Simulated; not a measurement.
# CuI: electron bands by LDA and r²SCAN

CuI, trigonal, space group P3̄m1 (No. 164); a = 4.007 Å and c = 7.015 Å. The same cell and path were run with LDA and r²SCAN. Each set has its zero at its own valence-band top.

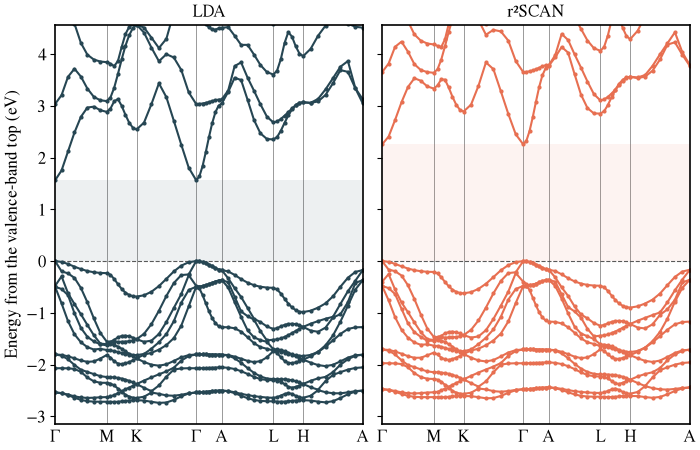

| functional | gap on the path (eV) | smallest vertical gap (eV) | valence top | conduction bottom |
| --- | --- | --- | --- | --- |
| LDA | 1.56 | 1.56 | Γ | Γ |
| r²SCAN | 2.26 | 2.26 | Γ | Γ |

r²SCAN gives the widest gap on this path, 2.26 eV, and LDA the narrowest, 1.56 eV: 0.70 eV apart. Both band edges stay at the same points. No spin–orbit coupling is included, which for I changes the bands noticeably.

Unless a measurement is named, the values are calculated.

What the underlying runs cost (CuI, 4 atoms, k-mesh 9×9×4), all on 2 threads of Intel Xeon Platinum 8488C (Sapphire Rapids), shared host:

| run | level | cutoff | dense mesh | wall time |
| --- | --- | --- | --- | --- |
| cell relaxation | LDA | 420 eV | – | 10 s |
| SCF, dense-mesh levels and bands, from a saved state | LDA | 420 eV | 18×18×8 | 17 s |
| SCF | r2SCAN | 500 eV | – | 9.3 s |
| SCF, dense-mesh levels and bands, from a saved state | r2SCAN | 500 eV | 18×18×8 | 31 s |
